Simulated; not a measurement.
# TiSi₂ in the zone of its parent lattice

TiSi₂, orthorhombic, space group Cmcm (No. 63); a = 3.530 Å, b = 13.519 Å and c = 3.565 Å. Its primitive cell is three times as large as that of a simpler lattice with two atoms a cell, if the elements that take turns on its sites are counted as one. Each dot is a state; its area is the share of a small-cell state that it holds at that k. Calculated with the PBE functional (a plane-wave cutoff of 420 eV and 10 × 10 × 10 k-points). Zero is the Fermi level. Labels are those of the small cell's zone, taken as ideal.

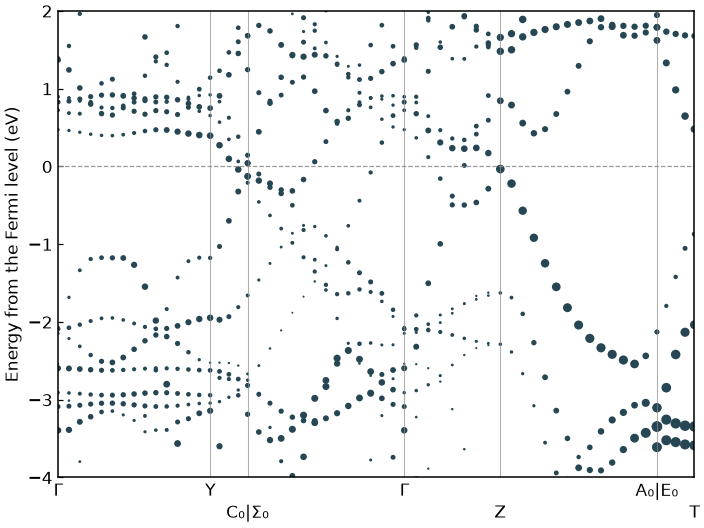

Between −4.0 eV and the Fermi level, 29 % of the weight lies in levels that hold at least 0.8 of a state (levels at one energy counted together), and 48 % in levels under half. Some bands run through, others break up into pieces. Deeper bands aren't counted, and may be mixed less or more.

## Read from the plot

1. Why are some of the bands faint?

## Answers

1. The true cell is three times as large, so three wave vectors of the small cell fold onto one, and the order mixes their states. A state's shares over them add up to one. A state that is faint here has its weight at the others.

Spin–orbit coupling is left out. Whether TiSi₂ takes this structure at room conditions isn't tested here.

Run time: 9.8 s on 4 threads of Intel Xeon 6975P-C (Granite Rapids), shared host (SCF, states at listed k-points, bands and DOS, PBE, TiSi2, 6 atoms, k-mesh 10×10×10, cutoff 420 eV, dense mesh 14×14×14).
